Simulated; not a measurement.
**Run report: CH$_{7}$NOSi, geometry relaxation**

System: CH$_{7}$NOSi.
Method: RKS PBE0-D4/def2-SVP.

The input holds or restrains some coordinates. Figures and captions count atoms from 1; the log counts them from 0 in places.

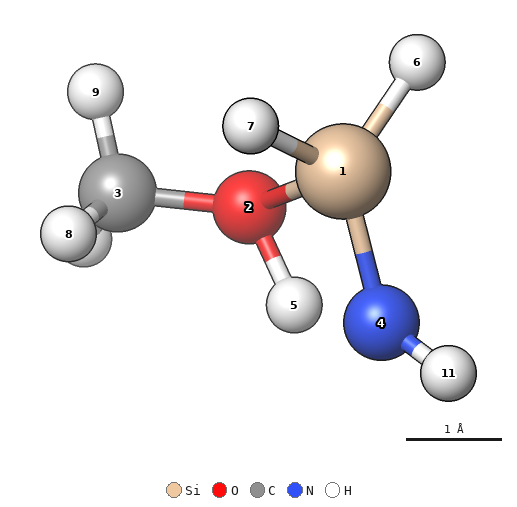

Figure 1. The input geometry (ball-and-stick view, seen at a tilt; atoms are numbered from 1 in the order of the input). Bond lengths as drawn: C–H 1.09 Å, C–O 1.40 Å, H–N 1.01 Å, H–O 1.16 Å, H–Si 1.46 to 1.47 Å, N–Si 1.65 Å and O–Si 1.85 Å.

**Input**
```yaml
crystal:
  periodic: [false, false, false]
  atoms:
    - {symbol: Si, position_ang: [-0.440700, 1.174200, 0.437900]}
    - {symbol: O, position_ang: [-0.331700, -0.636200, 0.093000]}
    - {symbol: C, position_ang: [0.846900, -1.386200, 0.145100]}
    - {symbol: N, position_ang: [-1.037700, 1.169600, -1.101700]}
    - {symbol: H, position_ang: [-0.735200, -0.225100, -0.910100]}
    - {symbol: H, position_ang: [-1.223200, 1.176200, 1.671700]}
    - {symbol: H, position_ang: [0.927400, 1.586800, 0.770400]}
    - {symbol: H, position_ang: [1.665000, -0.888300, -0.382600]}
    - {symbol: H, position_ang: [1.132300, -1.518000, 1.190500]}
    - {symbol: H, position_ang: [0.677600, -2.368400, -0.301000]}
    - {symbol: H, position_ang: [-1.480700, 1.915400, -1.613200]}
basis:
  gaussian: {orbitals: def2-SVP}
hamiltonian: {xc: pbe0, dispersion: d4}
relax: {f_tol: 0.04, max_steps: 150, escape_saddle: false, constraints: [{distance: [1, 4]}, {distance: [0, 1]}, {distance: [3, 4]}]}
```

Machine: 4 threads of AMD EPYC, 149 GiB of memory available, shared host.

Command:
```bash
dft run in.yaml --threads 4 --pin off --events-out ev --progress --plain --max-ram 9574MiB
```

**What the program printed**
```
Functional definition: PBE0
  name "PBE0"
  cite "Adamo & Barone, J. Chem. Phys. 110, 6158 (1999) doi:10.1063/1.478522"
  cite "Perdew, Burke & Ernzerhof, Phys. Rev. Lett. 77, 3865 (1996) doi:10.1103/PhysRevLett.77.3865"
  parent pbe
  parameter a = 0.25
  parameter kappa = 0.804
  parameter beta = 0.06672455060314922
  exchange = (1 - a)*pbe_x(kappa = kappa, mu = beta*pi^2/3) + a*exact_x
  correlation = pbe_c(beta = beta)
1023 factors; integrals over basis functions are off by at most 3.6e-4 eV
mean field evaluation 1: about -12541.5827 eV, gradient 6.3e1 eV
mean field evaluation 2: about -12522.1806 eV, gradient 1.0e2 eV
mean field evaluation 4: about -12549.7554 eV, gradient 7.2e0 eV
mean field evaluation 8: about -12549.8741 eV, gradient 6.5e-1 eV
mean field evaluation 16: about -12549.8750 eV, gradient 2.3e-5 eV
mean field -12549.87496106 eV, -461.1993982080 hartree, gradient 2.3e-5 eV, S^2 0.000000; 0 other end points of the search recorded, 0 dependent functions left out
the calculation of the forces begins
reference -12549.87498950 eV, -461.1993992532 hartree; 21, 21 occupied and 74, 74 virtual orbitals, 1023 factors
relax step   1: F+E_penalty+E_count = -12550.03611554 eV  Δ(F+E_penalty+E_count) = +0.000e0 eV  max|allowed force component| = 5.877e-1 eV/Å  Δτ_max = 0.0000 Å  (26 SCF iters, accepted)
  distance O 1 - H 4 held at 1.156730 Å   reaction = -3.2133e-1 eV/Å
  distance Si 0 - O 1 held at 1.846181 Å   reaction = +6.6902e-1 eV/Å
  distance N 3 - H 4 held at 1.439932 Å   reaction = +4.6965e-1 eV/Å
these checks for a lower state are left out or cut short: starts, cluster_reference, orbital_swaps, neighbouring_geometries, increment
1023 factors; integrals over basis functions are off by at most 3.9e-4 eV
mean field -12549.95012060 eV, -461.2021602703 hartree, gradient 7.5e-5 eV, S^2 0.000000; 0 other end points of the search recorded, 0 dependent functions left out
the calculation of the forces begins
reference -12549.95014924 eV, -461.2021613229 hartree; 21, 21 occupied and 74, 74 virtual orbitals, 1023 factors
relax step   2: F+E_penalty+E_count = -12550.10981781 eV  Δ(F+E_penalty+E_count) = -7.370e-2 eV  max|allowed force component| = 2.279e-1 eV/Å  Δτ_max = 0.1126 Å  (26 SCF iters, accepted)
  distance O 1 - H 4 held at 1.156730 Å   reaction = -4.9216e-1 eV/Å
  distance Si 0 - O 1 held at 1.846181 Å   reaction = +4.2909e-1 eV/Å
  distance N 3 - H 4 held at 1.439932 Å   reaction = +5.8058e-1 eV/Å
these checks for a lower state are left out or cut short: starts, cluster_reference, orbital_swaps, neighbouring_geometries, increment
1023 factors; integrals over basis functions are off by at most 4.1e-4 eV
mean field -12549.96658027 eV, -461.2027651520 hartree, gradient 7.3e-5 eV, S^2 0.000000; 0 other end points of the search recorded, 0 dependent functions left out
the calculation of the forces begins
reference -12549.96660898 eV, -461.2027662071 hartree; 21, 21 occupied and 74, 74 virtual orbitals, 1023 factors
relax step   3: F+E_penalty+E_count = -12550.12610381 eV  Δ(F+E_penalty+E_count) = -1.629e-2 eV  max|allowed force component| = 2.230e-1 eV/Å  Δτ_max = 0.0454 Å  (26 SCF iters, accepted)
  distance O 1 - H 4 held at 1.156730 Å   reaction = -5.4430e-1 eV/Å
  distance Si 0 - O 1 held at 1.846181 Å   reaction = +3.2645e-1 eV/Å
  distance N 3 - H 4 held at 1.439932 Å   reaction = +5.9087e-1 eV/Å
these checks for a lower state are left out or cut short: starts, cluster_reference, orbital_swaps, neighbouring_geometries, increment
1023 factors; integrals over basis functions are off by at most 4.0e-4 eV
mean field evaluation 32: about -12549.9817 eV, gradient 3.3e-4 eV
mean field -12549.98173387 eV, -461.2033220367 hartree, gradient 1.7e-5 eV, S^2 0.000000; 0 other end points of the search recorded, 0 dependent functions left out
the calculation of the forces begins
reference -12549.98176245 eV, -461.2033230867 hartree; 21, 21 occupied and 74, 74 virtual orbitals, 1023 factors
relax step   4: F+E_penalty+E_count = -12550.14166466 eV  Δ(F+E_penalty+E_count) = -1.556e-2 eV  max|allowed force component| = 2.542e-1 eV/Å  Δτ_max = 0.1177 Å  (29 SCF iters, accepted)
  distance O 1 - H 4 held at 1.156730 Å   reaction = -7.1181e-1 eV/Å
  distance Si 0 - O 1 held at 1.846181 Å   reaction = +2.1660e-1 eV/Å
  distance N 3 - H 4 held at 1.439932 Å   reaction = +7.9356e-1 eV/Å
these checks for a lower state are left out or cut short: starts, cluster_reference, orbital_swaps, neighbouring_geometries, increment
1023 factors; integrals over basis functions are off by at most 4.1e-4 eV
mean field -12549.99000708 eV, -461.2036260715 hartree, gradient 6.9e-5 eV, S^2 0.000000; 0 other end points of the search recorded, 0 dependent functions left out
the calculation of the forces begins
reference -12549.99003553 eV, -461.2036271171 hartree; 21, 21 occupied and 74, 74 virtual orbitals, 1023 factors
relax step   5: F+E_penalty+E_count = -12550.14981153 eV  Δ(F+E_penalty+E_count) = -8.147e-3 eV  max|allowed force component| = 6.123e-2 eV/Å  Δτ_max = 0.0546 Å  (26 SCF iters, accepted)
  distance O 1 - H 4 held at 1.156730 Å   reaction = -7.0609e-1 eV/Å
  distance Si 0 - O 1 held at 1.846181 Å   reaction = +2.4160e-1 eV/Å
  distance N 3 - H 4 held at 1.439932 Å   reaction = +6.9021e-1 eV/Å
these checks for a lower state are left out or cut short: starts, cluster_reference, orbital_swaps, neighbouring_geometries, increment
1023 factors; integrals over basis functions are off by at most 4.0e-4 eV
mean field -12549.99084451 eV, -461.2036568465 hartree, gradient 7.1e-5 eV, S^2 0.000000; 0 other end points of the search recorded, 0 dependent functions left out
the calculation of the forces begins
reference -12549.99087287 eV, -461.2036578887 hartree; 21, 21 occupied and 74, 74 virtual orbitals, 1023 factors
relax step   6: F+E_penalty+E_count = -12550.15065134 eV  Δ(F+E_penalty+E_count) = -8.398e-4 eV  max|allowed force component| = 8.778e-2 eV/Å  Δτ_max = 0.0464 Å  (25 SCF iters, accepted)
  distance O 1 - H 4 held at 1.156730 Å   reaction = -7.7633e-1 eV/Å
  distance Si 0 - O 1 held at 1.846181 Å   reaction = +2.3363e-1 eV/Å
  distance N 3 - H 4 held at 1.439932 Å   reaction = +6.5250e-1 eV/Å
these checks for a lower state are left out or cut short: starts, cluster_reference, orbital_swaps, neighbouring_geometries, increment
1023 factors; integrals over basis functions are off by at most 4.0e-4 eV
mean field -12549.99150406 eV, -461.2036810845 hartree, gradient 6.8e-5 eV, S^2 0.000000; 0 other end points of the search recorded, 0 dependent functions left out
the calculation of the forces begins
reference -12549.99153245 eV, -461.2036821276 hartree; 21, 21 occupied and 74, 74 virtual orbitals, 1023 factors
relax step   7: F+E_penalty+E_count = -12550.15123750 eV  Δ(F+E_penalty+E_count) = -5.862e-4 eV  max|allowed force component| = 1.025e-2 eV/Å  Δτ_max = 0.0135 Å  (27 SCF iters, accepted)
  distance O 1 - H 4 held at 1.156730 Å   reaction = -7.6992e-1 eV/Å
  distance Si 0 - O 1 held at 1.846181 Å   reaction = +2.4902e-1 eV/Å
  distance N 3 - H 4 held at 1.439932 Å   reaction = +6.9194e-1 eV/Å
1023 factors; integrals over basis functions are off by at most 4.0e-4 eV
mean field evaluation 64: about -12549.9915 eV, gradient 8.1e-4 eV
```

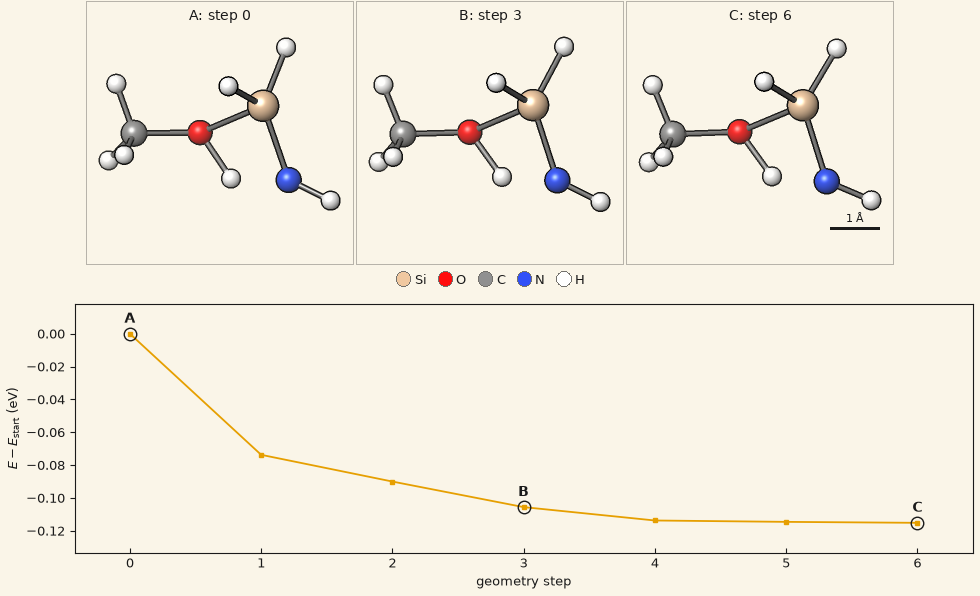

Figure 2. Frames of the restrained relaxation (ball-and-stick view, seen at an oblique angle) above the curves, on which the letters mark them (the first geometry is step 0 here and step 1 in the log).

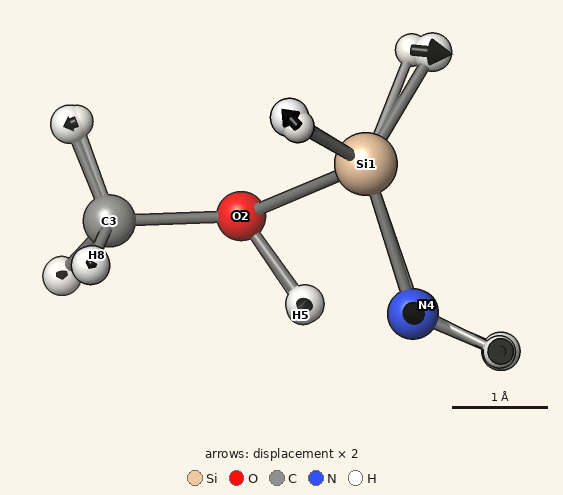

Figure 3. Start (faint) and end (solid) with the displacements as black arrows, magnified 2 times (ball-and-stick view, seen at an oblique angle). The two geometries are laid on each other by the best rigid fit. After 6 geometry steps the energy has fallen by 0.115 eV. Largest force component: 0.59 eV/Å at the start, 0.01 eV/Å at the end. The atom that moves furthest after the best rigid fit is H6 (0.23 Å). By element the largest moves are H 0.23 Å, N 0.15 Å, C 0.03 Å, O 0.02 Å, Si 0.01 Å. Distances before and after: Si1–H6 1.461 → 1.497 Å, Si1–H7 1.467 → 1.497 Å, O2–C3 1.398 → 1.416 Å, C3–H10 1.092 → 1.099 Å. Among the angles that change: O2–Si1–H6 101.0° → 108.1°, Si1–O2–H5 78.0° → 74.3°, O2–Si1–H7 105.3° → 102.2°. (Atoms are counted from 1 in the order of the input.)

```
mean field -12549.99150406 eV, -461.2036810845 hartree, gradient 6.8e-5 eV, S^2 0.000000; 1 other end points of the search recorded, 0 dependent functions left out
the calculation of the forces begins
reference -12549.99153245 eV, -461.2036821276 hartree; 21, 21 occupied and 74, 74 virtual orbitals, 1023 factors
Total energy: -12550.15126588 eV, -461.2095522230 hartree
Atom 0 at    -0.438049     1.172688     0.449083 Å, force     0.006258    -0.240760    -0.045443 eV/Å
Atom 1 at    -0.323511    -0.638417     0.109726 Å, force     0.246763    -0.069486     0.697959 eV/Å
Atom 2 at     0.867194    -1.405388     0.127348 Å, force    -0.002028    -0.001971     0.003929 eV/Å
Atom 3 at    -0.908561     1.240513    -1.139778 Å, force     0.103187    -0.675717     0.129777 eV/Å
Atom 4 at    -0.702067    -0.159285    -0.872696 Å, force    -0.356693     0.986735    -0.782748 eV/Å
Atom 5 at    -1.339071     1.368215     1.628448 Å, force     0.002702    -0.002584    -0.001209 eV/Å
Atom 6 at     0.957727     1.502754     0.876599 Å, force    -0.000658    -0.000765    -0.001477 eV/Å
Atom 7 at     1.681470    -0.900908    -0.419046 Å, force    -0.000393    -0.000555    -0.000776 eV/Å
Atom 8 at     1.182216    -1.574625     1.166809 Å, force     0.001758    -0.001266     0.001745 eV/Å
Atom 9 at     0.664869    -2.379399    -0.340097 Å, force     0.000456    -0.001287    -0.000720 eV/Å
Atom 10 at    -1.642218     1.773852    -1.586398 Å, force    -0.001352     0.007655    -0.001036 eV/Å
Dipole moment:     0.183725    -0.292557     0.189017 e Å
```

**Trajectory as extended XYZ (Å, eV, eV/Å), 7 frames, from step=1 to step=7**
```
11
Properties=species:S:1:pos:R:3:forces:R:3 step=1 energy=-12550.03612
Si   -0.4407    1.1742    0.4379   -0.2212  -1.0380  -0.6065
O    -0.3317   -0.6362    0.0930   -0.1366   0.0878   0.3169
C     0.8469   -1.3862    0.1451    0.1805  -0.0965   0.0691
N    -1.0377    1.1696   -1.1017    0.0584  -0.0689  -0.0418
H    -0.7352   -0.2251   -0.9101   -0.2779   0.9933  -0.1251
H    -1.2232    1.1762    1.6717   -0.4086   0.2626   0.5715
H     0.9274    1.5868    0.7704    0.5877   0.1848   0.1669
H     1.6650   -0.8883   -0.3826    0.2933   0.1228  -0.1893
H     1.1323   -1.5180    1.1905    0.1428  -0.1272   0.2535
H     0.6776   -2.3684   -0.3010   -0.0644  -0.2471  -0.0916
H    -1.4807    1.9154   -1.6132   -0.1541  -0.0734  -0.3237
11
Properties=species:S:1:pos:R:3:forces:R:3 step=2 energy=-12550.10982
Si   -0.4612    1.1588    0.4454   -0.0336  -0.3879  -0.2059
O    -0.3217   -0.6503    0.1050   -0.0656   0.2322   0.4835
C     0.8665   -1.4052    0.1349    0.1683  -0.0685   0.0105
N    -1.0356    1.1831   -1.1077    0.2208  -0.4014   0.3204
H    -0.7399   -0.2073   -0.8783   -0.2907   0.8397  -0.5767
H    -1.2857    1.2692    1.6827   -0.0865   0.0395   0.0745
H     0.9220    1.5882    0.8020    0.1701  -0.0222   0.0749
H     1.6830   -0.9109   -0.4143    0.0346   0.0457  -0.0482
H     1.1789   -1.5517    1.1776    0.0157  -0.0106   0.0400
H     0.6797   -2.3909   -0.3106   -0.0456  -0.0433  -0.0350
H    -1.4860    1.9169   -1.6367   -0.0875  -0.2232  -0.1379
11
Properties=species:S:1:pos:R:3:forces:R:3 step=3 energy=-12550.12610
Si   -0.4613    1.1646    0.4493    0.0342  -0.3134  -0.0511
O    -0.3194   -0.6448    0.1111    0.0764   0.1154   0.5001
C     0.8716   -1.4054    0.1318    0.0861  -0.0411  -0.0145
N    -1.0229    1.1900   -1.1093    0.2411  -0.4234   0.2752
H    -0.7293   -0.2001   -0.8750   -0.3322   0.8640  -0.5781
H    -1.3118    1.3062    1.6796    0.0443   0.0070  -0.0831
H     0.9391    1.5593    0.8326   -0.0588  -0.0419  -0.0053
H     1.6859   -0.9106   -0.4262   -0.0420   0.0018   0.0178
H     1.1925   -1.5604    1.1732   -0.0165   0.0209  -0.0375
H     0.6711   -2.3890   -0.3186   -0.0054   0.0337   0.0058
H    -1.5155    1.8903   -1.6485   -0.0271  -0.2230  -0.0293
11
Properties=species:S:1:pos:R:3:forces:R:3 step=4 energy=-12550.14166
Si   -0.4511    1.1634    0.4539    0.1525  -0.1994   0.2129
O    -0.3333   -0.6451    0.1019    0.3286  -0.0335   0.7157
C     0.8621   -1.4045    0.1299    0.0147  -0.0431  -0.0405
N    -0.9347    1.2335   -1.1180    0.1705  -0.8502  -0.0321
H    -0.7107   -0.1693   -0.8826   -0.3386   1.0211  -0.6756
H    -1.3128    1.3230    1.6714   -0.0210  -0.0083  -0.0754
H     0.9443    1.5464    0.8478   -0.0096  -0.0870   0.0362
H     1.6791   -0.9085   -0.4204   -0.0353   0.0450  -0.0187
H     1.1815   -1.5566    1.1710   -0.0366  -0.0298  -0.0034
H     0.6635   -2.3830   -0.3308    0.0151  -0.0077   0.0441
H    -1.5879    1.8007   -1.6241   -0.2402   0.1931  -0.1631
11
Properties=species:S:1:pos:R:3:forces:R:3 step=5 energy=-12550.14981
Si   -0.4411    1.1689    0.4510    0.0113  -0.2291  -0.0307
O    -0.3263   -0.6423    0.1123    0.1851  -0.0423   0.6247
C     0.8662   -1.4051    0.1290    0.0546   0.0612   0.0054
N    -0.9326    1.2340   -1.1278    0.1426  -0.6761   0.0712
H    -0.7041   -0.1643   -0.8710   -0.3922   0.9472  -0.7481
H    -1.3296    1.3625    1.6387    0.0007   0.0005   0.0224
H     0.9607    1.4967    0.8634   -0.0068   0.0069   0.0113
H     1.6778   -0.8900   -0.4126    0.0048  -0.0333   0.0083
H     1.1788   -1.5736    1.1692    0.0113  -0.0151   0.0004
H     0.6745   -2.3791   -0.3427   -0.0241   0.0048  -0.0024
H    -1.6243    1.7920   -1.6095    0.0129  -0.0247   0.0375
11
Properties=species:S:1:pos:R:3:forces:R:3 step=6 energy=-12550.15065
Si   -0.4399    1.1718    0.4466    0.1023  -0.2435   0.0374
O    -0.3255   -0.6396    0.1087    0.2520  -0.0948   0.6976
C     0.8669   -1.4046    0.1275   -0.0067   0.0059  -0.0008
N    -0.9007    1.2393   -1.1446    0.0417  -0.6227   0.0907
H    -0.7007   -0.1610   -0.8753   -0.3484   0.9829  -0.7655
H    -1.3417    1.3751    1.6252    0.0016  -0.0084  -0.0225
H     0.9587    1.4960    0.8780   -0.0431  -0.0049  -0.0104
H     1.6798   -0.8986   -0.4197   -0.0010  -0.0024   0.0025
H     1.1826   -1.5718    1.1671   -0.0014  -0.0039  -0.0011
H     0.6664   -2.3790   -0.3400    0.0012  -0.0041   0.0042
H    -1.6458    1.7723   -1.5735    0.0019  -0.0041  -0.0321
11
Properties=species:S:1:pos:R:3:forces:R:3 step=7 energy=-12550.15124
Si   -0.4380    1.1727    0.4491    0.0063  -0.2408  -0.0454
O    -0.3235   -0.6384    0.1097    0.2468  -0.0695   0.6980
C     0.8672   -1.4054    0.1273   -0.0020  -0.0020   0.0039
N    -0.9086    1.2405   -1.1398    0.1032  -0.6757   0.1298
H    -0.7021   -0.1593   -0.8727   -0.3567   0.9867  -0.7827
H    -1.3391    1.3682    1.6284    0.0027  -0.0026  -0.0012
H     0.9577    1.5028    0.8766   -0.0007  -0.0008  -0.0015
H     1.6815   -0.9009   -0.4190   -0.0004  -0.0006  -0.0008
H     1.1822   -1.5746    1.1668    0.0018  -0.0013   0.0017
H     0.6649   -2.3794   -0.3401    0.0005  -0.0013  -0.0007
H    -1.6422    1.7739   -1.5864   -0.0014   0.0077  -0.0010
```

**Key numbers**

```csv
quantity,value
outcome,converged under the restraints of the input
total energy,−12550.1513 eV
mean-field energy,−12549.9915 eV
dispersion energy,−0.1597 eV
SCF solution under orbital rotations,stable
"largest force (length of the vector) at the end, held atoms and coordinates included",1.309 eV/Å
dipole moment,1.89 D
wall time,4.2 s (CPU time 14 s)
peak memory,0.2 GiB
```
